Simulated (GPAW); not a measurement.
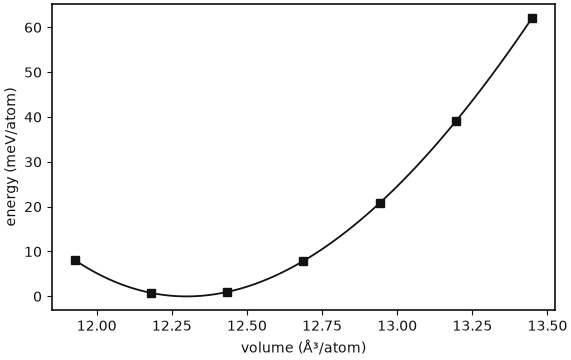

Plotted: energy against volume for KTaO₃, space group Pm-3m (No. 221).

The given structure:
```cif
data_structure
_symmetry_space_group_name_H-M 'P 1'
_symmetry_Int_Tables_number 1
_cell_length_a 3.9883
_cell_length_b 3.9883
_cell_length_c 3.9883
_cell_angle_alpha 90.000
_cell_angle_beta 90.000
_cell_angle_gamma 90.000
_cell_volume 63.44
loop_
_atom_site_label
_atom_site_type_symbol
_atom_site_fract_x
_atom_site_fract_y
_atom_site_fract_z
_atom_site_occupancy
Ta1 Ta 0.00000 0.00000 0.00000 1
K1 K 0.50000 0.50000 0.50000 1
O1 O 0.00000 0.00000 0.50000 1
O2 O 0.00000 0.50000 0.00000 1
O3 O 0.50000 0.00000 0.00000 1
```

Method: PAW DFT in plane waves, on a grid or in atomic orbitals, no spin polarisation; energies at scaled volumes of the given cell, shape and fractions fixed, counted from the fit's minimum, third-order Birch-Murnaghan fit (GPAW 26.7.0). Level: LDA.

- k mesh: 7×7×7
- occupations: Fermi–Dirac
- smearing width: 0.05 eV
- potentials: GPAW PAW data sets (gpaw data 1.2.1)
- wave cutoff: 800 eV
- program settings: basis pw

From this curve and the settings, what does the calculation give for the pressure at the same points?

The pressure falls from 7.05 GPa at volume 11.93 Å³/atom to −16.08 GPa at 13.45 Å³/atom, and changes sign near 12.30 Å³/atom.

| volume (Å³/atom) | pressure (GPa) |
| --- | --- |
| 11.93 | 7.05 |
| 12.18 | 2.03 |
| 12.43 | −2.45 |
| 12.69 | −6.46 |
| 12.94 | −10.04 |
| 13.20 | −13.23 |
| 13.45 | −16.08 |

The LDA equation of state behind this (5 atoms in its input) took 4 min of wall time on one thread of Arm Neoverse V2. The host was shared with other jobs, which can slow a run.
